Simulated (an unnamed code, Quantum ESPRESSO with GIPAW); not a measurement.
# Shieldings and field gradients in CaC2

The task is to compute the NMR parameters of CaC2 site by site.

Program: Quantum ESPRESSO with GIPAW 8.0dev (patched build). Level of theory: DFT, PBEsol, plane-wave PAW (pslibrary 1.0.0 recipes), scalar-relativistic, GIPAW; a patched development version of the program. Results are calculated unless marked as measured.

**1. Set-up**

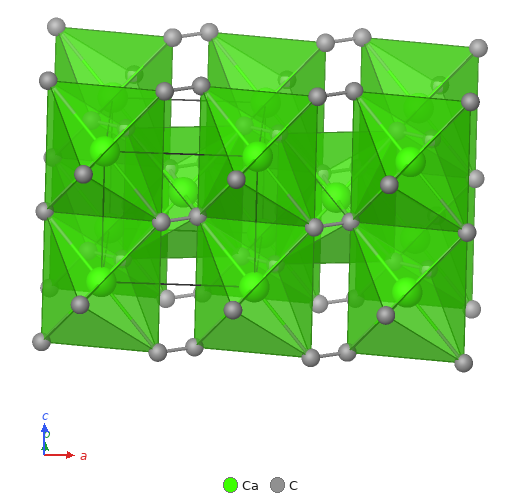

The cell as given, slightly off an axis (calcium green, carbon grey). 2×1×1 cells are drawn. Some periodic images of atoms are drawn too.

The cell is a computed entry of the Materials Project; it need not be the form that is stable at ambient conditions.

This structure had its atoms relaxed beforehand (DFT, PBEsol, plane-wave PAW, default files (PAW set soft_2), scalar-relativistic, the unnamed code), starting from the database entry, since shieldings follow bond lengths closely.

**2. Self-consistent run**

GIPAW is a response on top of the ground state, so the wavefunctions come first. Their errors pass straight into the induced current, hence the tight threshold. No empty states are asked for: the response is solved without them. The mesh has a spacing of 0.27 Å⁻¹ at most. The PAW files were made with ld1.x from the pslibrary 1.0.0 recipes, with GIPAW reconstruction switched on.

Contents of scf.in:

```
&control
  calculation = 'scf'
  prefix = 'x'
  outdir = './tmp/'
  pseudo_dir = './'
/
&system
  ibrav = 0
  nat = 6
  ntyp = 2
  ecutwfc = 55
  ecutrho = 330
  nbnd = 18
/
&electrons
  conv_thr = 1.0d-10
  mixing_beta = 0.7
  electron_maxstep = 100
/
ATOMIC_SPECIES
  Ca 40.078 Ca.pbesol-spn-kjpaw_psl.1.0.0-gipaw.UPF
  C 12.011 C.pbesol-n-kjpaw_psl.1.0.0-gipaw.UPF
CELL_PARAMETERS angstrom
  4.40723300 0.00000000 0.00000000
  0.00000000 5.90434900 0.00000000
  0.00000000 0.00000000 3.89734300
ATOMIC_POSITIONS crystal
  Ca 0.50000000 0.50000000 0.50000000
  Ca 0.00000000 0.00000000 -0.00000000
  C 0.11631333 0.43852673 0.00000000
  C 0.38368667 0.93852673 0.50000000
  C 0.61631333 0.06147327 0.50000000
  C 0.88368667 0.56147327 -0.00000000
K_POINTS automatic
  6 4 6 0 0 0
```

Run with:

```
mpirun -np 4 pw.x -nk 4 -in scf.in > scf.out
```

Log:

```text
using ibrav=0 with symmetry is DISCOURAGED, use correct ibrav instead

     bravais-lattice index     =            0
     lattice parameter (alat)  =       8.3285  a.u.
     unit-cell volume          =     684.3894 (a.u.)^3
     number of atoms/cell      =            6
     number of atomic types    =            2
     number of electrons       =        36.00
     number of Kohn-Sham states=           18
     kinetic-energy cutoff     =      55.0000  Ry
     charge density cutoff     =     330.0000  Ry
     scf convergence threshold =      1.0E-10
     mixing beta               =       0.7000
     number of iterations used =            8  plain     mixing
     Exchange-correlation= SLA-PW-PSX-PSC
                           (   1   4  10   8   0   0   0)
[...]
Ca               10.00    40.07800     Ca( 1.00)
     C                 4.00    12.01100     C ( 1.00)

      8 Sym. Ops., with inversion, found ( 4 have fractional translation)
[...]
number of k points=    48
[...]
Dense  grid:    69227 G-vectors     FFT dimensions: (  50,  72,  48)

     Smooth grid:    37749 G-vectors     FFT dimensions: (  40,  54,  36)

     Check: negative core charge=   -0.000008

     Initial potential from superposition of free atoms

     starting charge      35.9906, renormalised to      36.0000
     Starting wfcs are   32 randomized atomic wfcs

     Self-consistent Calculation

     iteration #  1     ecut=    55.00 Ry     beta= 0.70
     Davidson diagonalization with overlap
     ethr =  1.00E-02,  avg # of iterations =  2.0

     total energy              =    -335.48482998 Ry
     estimated scf accuracy    <       1.10368234 Ry

     iteration #  2     ecut=    55.00 Ry     beta= 0.70
     Davidson diagonalization with overlap
     ethr =  3.07E-03,  avg # of iterations =  4.9

     total energy              =    -335.89095775 Ry
     estimated scf accuracy    <       0.21414987 Ry

     iteration #  3     ecut=    55.00 Ry     beta= 0.70
     Davidson diagonalization with overlap
     ethr =  5.95E-04,  avg # of iterations =  5.5

     total energy              =    -335.94007290 Ry
     estimated scf accuracy    <       0.02703414 Ry

[...]
total energy              =    -335.97166187 Ry
[...]
iteration # 21     ecut=    55.00 Ry     beta= 0.70
     Davidson diagonalization with overlap
     ethr =  8.16E-13,  avg # of iterations =  5.2

     total energy              =    -335.97166187 Ry
     estimated scf accuracy    <          1.0E-10 Ry

     iteration # 22     ecut=    55.00 Ry     beta= 0.70
     Davidson diagonalization with overlap
     ethr =  2.89E-13,  avg # of iterations =  2.9

     End of self-consistent calculation
     [one-electron energies left out]

!    total energy              =    -335.97166187 Ry
     total all-electron energy =     -3021.701127 Ry
     estimated scf accuracy    <          3.3E-11 Ry

     The total energy is the sum of the following terms:
     one-electron contribution =     -62.57308350 Ry
     hartree contribution      =      43.95429478 Ry
     xc contribution           =     -41.83560620 Ry
     ewald contribution        =    -135.14525186 Ry
     one-center paw contrib.   =    -140.37201508 Ry

     convergence has been achieved in  22 iterations
[...]
JOB DONE.
```

It converged in 22 cycles to an estimated accuracy of 3e-11 Ry, on 48 irreducible k-points.

**3. GIPAW: job nmr**

The job finds the current that a weak uniform field induces (applied as a long wave, q_gipaw) and the field that this current makes at each nucleus. On atoms with p or d valence electrons much of the paramagnetic part arises close to the nucleus, where the PAW partial waves rebuild the true states. pawproj makes the reconstruction use the PAW data sets' own projectors.

Contents of nmr.in:

```
&inputgipaw
  job = 'nmr'
  prefix = 'x'
  tmp_dir = './tmp/'
  restart_mode = 'from_scratch'
  verbosity = 'low'
  q_gipaw = 0.01
  spline_ps = .true.
  conv_threshold = 1.0d-14
  use_nmr_macroscopic_shape = .false.
  pawproj(1) = .true.
  pawproj(2) = .true.
/
```

Run with:

```
mpirun -np 4 gipaw.x -in nmr.in > nmr.out
```

Log:

```text
[banner, memory and clock lines left out]
[a note of our patched build left out]

     Parallelizing q-star over 1 images

     IMPORTANT: XC functional enforced from input :
     Exchange-correlation= PBESOL
                           (   1   4  10   8   0   0   0)
     Any further DFT definition will be discarded
     Please, verify this is what you really want

     Check: negative core charge=   -0.000008
[...]
projs nearly linearly dependent: l=0  n1,n2= 1, 2  s=  0.99168239
[...]
alpha_pv=     76.9763 eV

     spline_ps is .false., expect some extrapolation errors

     q-space interpolation up to    66.00 Rydberg

     GIPAW job: nmr
     NMR macroscopic correction: no
[...]
Computing the magnetic susceptibility     isolve=0    ethr=  0.1000E-13
     Starting from scratch
     k-point #    1 of    48      pool #  1
[...]
End of magnetic susceptibility calculation

     f-sum rule (1st term):
           -36.7544          0.0000          0.0000
             0.0000        -36.7686          0.0000
             0.0000          0.0000        -36.7727

     f-sum rule (2nd term):
            -0.6991          0.0000          0.0000
             0.0000         -0.6858          0.0000
             0.0000          0.0000         -0.6813

     f-sum rule (should be   -37.4537):
           -37.4535          0.0000          0.0000
             0.0000        -37.4543          0.0000
             0.0000          0.0000        -37.4541

[... susceptibilities left out ...]
     Contributions to the NMR chemical shifts: -------------------------------

     Macroscopic shape contribution in ppm:                    0.00
             0.0000          0.0000          0.0000
             0.0000          0.0000          0.0000
             0.0000          0.0000          0.0000

     Core contribution in ppm:

     Atom  1  Ca  pos: (  0.500000  0.669848  0.442153)  core sigma:        1264.01
     Atom  2  Ca  pos: (  0.000000  0.000000  0.000000)  core sigma:        1264.01
     Atom  3  C   pos: (  0.116313  0.587492  0.000000)  core sigma:         199.99
     Atom  4  C   pos: (  0.383687  1.257340  0.442153)  core sigma:         199.99
     Atom  5  C   pos: (  0.616313  0.082355  0.442153)  core sigma:         199.99
     Atom  6  C   pos: (  0.883687  0.752203  0.000000)  core sigma:         199.99

     Bare contribution in ppm:

     Atom  1  Ca  pos: (  0.500000  0.669848  0.442153)  bare sigma:          84.52
[...]
Atom  2  Ca  pos: (  0.000000  0.000000  0.000000)  bare sigma:          84.52
[...]
Atom  3  C   pos: (  0.116313  0.587492  0.000000)  bare sigma:         -95.80
[...]
Atom  4  C   pos: (  0.383687  1.257340  0.442153)  bare sigma:         -95.80
[...]
Atom  5  C   pos: (  0.616313  0.082355  0.442153)  bare sigma:         -95.80
[...]
Atom  6  C   pos: (  0.883687  0.752203  0.000000)  bare sigma:         -95.80
[...]
Diamagnetic contribution in ppm:

     Atom  1  Ca  pos: (  0.500000  0.669848  0.442153)  dia sigma:          -3.48
[...]
Atom  2  Ca  pos: (  0.000000  0.000000  0.000000)  dia sigma:          -3.48
[...]
Atom  3  C   pos: (  0.116313  0.587492  0.000000)  dia sigma:           4.42
[...]
Atom  4  C   pos: (  0.383687  1.257340  0.442153)  dia sigma:           4.42
[...]
Atom  5  C   pos: (  0.616313  0.082355  0.442153)  dia sigma:           4.42
[...]
Atom  6  C   pos: (  0.883687  0.752203  0.000000)  dia sigma:           4.42
[...]
Paramagnetic contribution in ppm:

     Atom  1  Ca  pos: (  0.500000  0.669848  0.442153)  para sigma:        -584.51
[...]
Atom  2  Ca  pos: (  0.000000  0.000000  0.000000)  para sigma:        -584.51
[...]
Atom  3  C   pos: (  0.116313  0.587492  0.000000)  para sigma:        -122.76
[...]
Atom  4  C   pos: (  0.383687  1.257340  0.442153)  para sigma:        -122.76
[...]
Atom  5  C   pos: (  0.616313  0.082355  0.442153)  para sigma:        -122.76
[...]
Atom  6  C   pos: (  0.883687  0.752203  0.000000)  para sigma:        -122.76
[...]
Paramagnetic US occ-occ contribution in ppm:

     Atom  1  Ca  pos: (  0.500000  0.669848  0.442153)  para_oo sigma:          -0.22
[...]
Atom  2  Ca  pos: (  0.000000  0.000000  0.000000)  para_oo sigma:          -0.22
[...]
Atom  3  C   pos: (  0.116313  0.587492  0.000000)  para_oo sigma:          -0.50
[...]
Atom  4  C   pos: (  0.383687  1.257340  0.442153)  para_oo sigma:          -0.50
[...]
Atom  5  C   pos: (  0.616313  0.082355  0.442153)  para_oo sigma:          -0.50
[...]
Atom  6  C   pos: (  0.883687  0.752203  0.000000)  para_oo sigma:          -0.50
[...]
Paramagnetic US L_R Q_R contribution in ppm:

     Atom  1  Ca  pos: (  0.500000  0.669848  0.442153)  para_lq sigma:         273.36
[...]
Atom  2  Ca  pos: (  0.000000  0.000000  0.000000)  para_lq sigma:         273.36
[...]
Atom  3  C   pos: (  0.116313  0.587492  0.000000)  para_lq sigma:         -26.61
[...]
Atom  4  C   pos: (  0.383687  1.257340  0.442153)  para_lq sigma:         -26.61
[...]
Atom  5  C   pos: (  0.616313  0.082355  0.442153)  para_lq sigma:         -26.61
[...]
Atom  6  C   pos: (  0.883687  0.752203  0.000000)  para_lq sigma:         -26.61
[...]
Total NMR chemical shifts in ppm: ---------------------------------------
     (adopting the Simpson convention for anisotropy and asymmetry)-----------

     Atom  1  Ca  pos: (  0.500000  0.669848  0.442153)  Total sigma:        1033.69
          1011.5402         36.4216          0.0000
             0.3322       1026.0518          0.0000
            -0.0000          0.0000       1063.4744

     Ca      1    anisotropy:    -51.98    eta:    0.7192
[...]
Atom  2  Ca  pos: (  0.000000  0.000000  0.000000)  Total sigma:        1033.69
[... its tensor is left out ...]
     Atom  3  C   pos: (  0.116313  0.587492  0.000000)  Total sigma:         -41.26
            78.5568       -167.1577         -0.0000
          -165.6252        -41.8458         -0.0000
             0.0000         -0.0000       -160.4971

     C       3    anisotropy:    354.85    eta:    0.0081
[...]
Atom  4  C   pos: (  0.383687  1.257340  0.442153)  Total sigma:         -41.26
[... its tensor is left out ...]
     Atom  5  C   pos: (  0.616313  0.082355  0.442153)  Total sigma:         -41.26
[... its tensor is left out ...]
     Atom  6  C   pos: (  0.883687  0.752203  0.000000)  Total sigma:         -41.26
[... its tensor is left out ...]
```

The f-sum rule is met to 6.0e-4 of 37.5 (0.002 %). Converged shieldings require that this miss be small, but a small miss does not prove them.

From the symmetric part of each tensor, with principal values σ11 ≤ σ22 ≤ σ33: σ_iso is their mean, the span is σ33 − σ11 and the skew 3(σ_iso − σ22)/span. (gipaw.x prints an anisotropy in another convention.)

```csv
site,atom no.,atoms in cell,σ_iso (ppm),span (ppm),skew
Ca,1,2,1034,64,-0.23
C,3,4,-41.3,355.8,0.99
```

The macroscopic shape term is switched off. For a spherical sample the valence susceptibility of this run would add about 6 ppm to every site, a rough estimate, since the susceptibility converges slowly and lacks part of the PAW terms. Differences within the crystal don't depend on it, but shieldings of different compounds can't be compared to better than a few ppm without it.

In this run the largest span is that of C (site symmetry m), with principal values -160.5, -158.6 and 195.3 ppm. On C the most shielded direction lies along its short bond to C: a field along the bond can't mix the bonding orbital with those across it, so the paramagnetic term is smallest there.

**4. Electric field gradients**

43Ca has a quadrupole moment, which couples to the field gradient and broadens the lines. The gradient is a property of the ground-state density and needs no response; it is taken from a second code that counts the whole PAW charge. C_Q = eQV_zz/h, with Q = -0.0408 barn for 43Ca.

This step: DFT, PBEsol, plane-wave PAW, default files (PAW set soft_2), scalar-relativistic, field gradients (unnamed code), on the same atoms.

Contents of input.yaml:

```yaml
crystal:
  lattice:
    - [4.407233, 0.0, 0.0]
    - [0.0, 5.904349, 0.0]
    - [0.0, 0.0, 3.897343]
  atoms:
    - { symbol: Ca, position: [0.5, 0.5, 0.5] }
    - { symbol: Ca, position: [0.0, 0.0, 0.0] }
    - { symbol: C, position: [0.1163133339, 0.4385267337, 0.0] }
    - { symbol: C, position: [0.3836866661, 0.9385267337, 0.5] }
    - { symbol: C, position: [0.6163133339, 0.0614732663, 0.5] }
    - { symbol: C, position: [0.8836866661, 0.5614732663, 0.0] }
kpoints:
  mp_grid: { grid: [6, 4, 6] }
scf:
  occupations: { method: fixed }
hamiltonian:
  xc: pbesol
output:
  forces: false
  stress: false
  efg: { quadrupole_moments_barn: { Ca: -0.0408 } }
```

Run with:

```
dft run input.yaml --threads 4 --pin off --max-ram 8192MiB --backend cpu --events-out ev --progress --plain --runs-dir out
```

Log:

```text
[... set-up, SCF cycles and energies left out ...]
--- PAW observables at the nuclei: V_zz in 10²¹ V/m², potentials from the cell's mean, atoms counted from 1 ---
  atom   1  Ca V_zz =    -1.388644   η = 0.4498   by run symmetry: allowed   C_q = +1.3700 MHz
  atom   2  Ca V_zz =    -1.388644   η = 0.4498   by run symmetry: allowed   C_q = +1.3700 MHz
  atom   3  C  V_zz =    -6.485922   η = 0.0168   by run symmetry: allowed
  atom   4  C  V_zz =    -6.485922   η = 0.0168   by run symmetry: allowed
  atom   5  C  V_zz =    -6.485922   η = 0.0168   by run symmetry: allowed
  atom   6  C  V_zz =    -6.485922   η = 0.0168   by run symmetry: allowed
[the lines on potentials at the nuclei are left out]
```

Run time: 0.87 s. Hardware: 4 threads; peak memory 0.47 GiB; 2.6 s of CPU time.

The same from gipaw.x, job efg, which warns that it leaves out the neighbours' augmentation charge. V_zz in 10²¹ V/m²:

```csv
site,unnamed code,gipaw.x,"η_Q, first","η_Q, second"
Ca,-1.389,-1.423,0.45,0.45
C,-6.486,-7.331,0.02,0.01
```

Among gradients over 0.05 the ratio is farthest from one on C, by 13 %; the first column is used below.

Among nuclei of half-integer spin the second-order effect is largest for 43Ca on Ca (spin 7/2, C_Q 1.37 MHz): at 9.4 T it moves the centre of gravity of the MAS line by -7.0 ppm from δ_iso, and by a quarter of that at twice the field, by δ_Q = −(3/40)(C_Q/ν0)²(1 + η²/3)[I(I+1) − 3/4]/[I²(2I−1)²] × 10⁶ ppm with ν0 = 27.0 MHz.

**5. NMR parameters by site**

A shielding is counted from the bare nucleus and a shift from a reference compound, with the opposite sign. Here the reference is a mean over several measured solids, with the slope held at one.

Reference lines, from the same functional and files: 13C: δ = (162.2 − σ), zero at TMS, fitted to 6 measured values, from C, KHCO3, Li2CO3, MgCO3, Na2CO3 and SiC, with a scatter of 0.77 ppm r.m.s., on σ without the shape term. Kinds of site that fitted badly were split off after the misses were seen, so the scatter is that of the points kept.

Covalently bonded atoms count as neighbours within 1.18 times the sum of their radii. Otherwise a cation's neighbours lie within 1.2 times its shortest bond (1.3 for large cations, each anion's radius taken off where they differ), and an anion's are the cations that count it.

```csv
site,atom no.,atoms in cell,surroundings,bonds (Å),δ_iso (ppm),C_Q (MHz),η_Q
Ca,1,2,CaC12,2.61 to 3.36,-,1.37,0.45
C,3,4,1 C neighbour,1.256,203.5,-,-
```

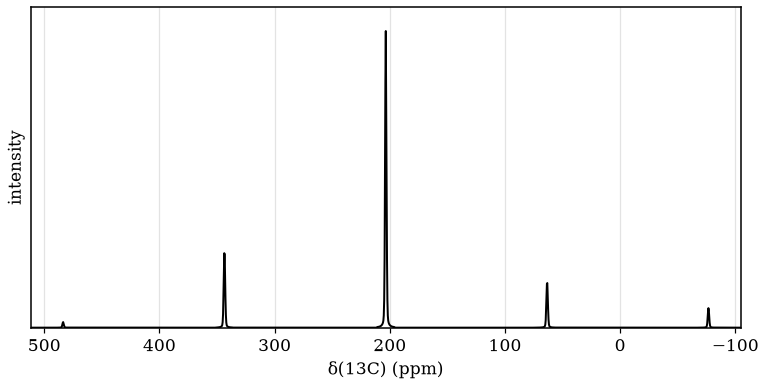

Simulated spectrum: 13C MAS at 30 kHz, 20 T (214.2 MHz), lines broadened by 1.4 ppm; rigid lattice, with dipolar and J couplings left out. Lines over 1.5 % of the strongest (ppm: area): 483.6: 0.02, 343.6: 0.27, 203.5: 1.00, 63.4: 0.16, -76.7: 0.07. Spinning sidebands lie 140.1 ppm apart.

**6. Outcome**

* 13C shift: 203.5 ppm
* 43Ca shielding without shape term: 1034 ppm
* 43Ca size of C_Q: 1.37 MHz

**Reading.** 13C has one site (1 C neighbour), with isotropic shift 203.5 ppm. No sound run at another cutoff or mesh is at hand, so convergence rests on the f-sum rule and on experience with these files. This build of gipaw.x prints that it is not audited and that its numbers are no references by themselves. It also reports spline_ps as false although the input sets it; why was not traced.

[Banner, clock, file and message-heading lines were taken out of the pw.x and gipaw.x logs.]

[Logs are printed without paths, hosts, clocks, repeated set-up lines and the standing remarks that a program may print on its own settings, such as how far it seeks lower states.]

[Hosts, paths, dates, database ids (printed as entryN), source tags and the programs' standing remarks are cut or masked in the printed files.]

[Where no reference line passes its bar on scatter, no shift is given, so a measured shift of this compound may stand uncompared.]
